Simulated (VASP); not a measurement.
# Electronic density of states of CaF₂

Fluorite (CaF₂), cubic, space group Fm3̄m (No. 225); a = 5.474 Å. Computed with PBE-D3(BJ) in VASP (12 × 12 × 12 k-points). The cell was relaxed with PBE-D3(BJ). Zero is the top of the valence band.

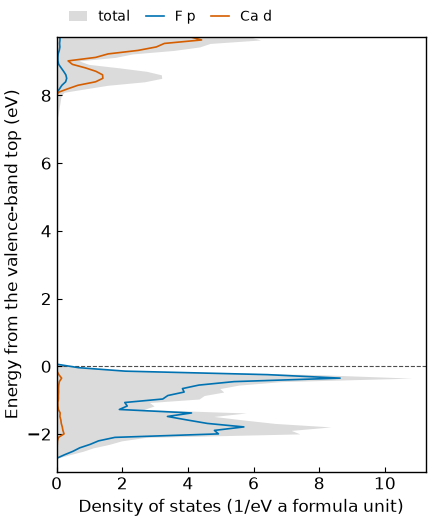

Between 0 and 7.24 eV the mesh has no states: that is the gap. From about −2.6 eV up to zero the filled states follow one another without a break and hold 12 electrons a formula unit; taken together they are mostly F p (about 75 %). The run's other 12 electrons a formula unit lie deeper. PBE as a rule gives too small a gap, so the measured one is probably larger. Just above the gap the states are so sparse that the curve seems empty up to about 7.6 eV. Shares are parts of the total, and like the curves by orbital they count only what lies inside spheres round the atoms.

The run (VASP, SCF and DOS, PBE+D3(BJ), CaF2, 3 atoms, k-mesh 12×12×12, cutoff 520 eV) took 15 s on 2 MPI ranks of Intel Xeon 6975P-C (Granite Rapids), shared host.
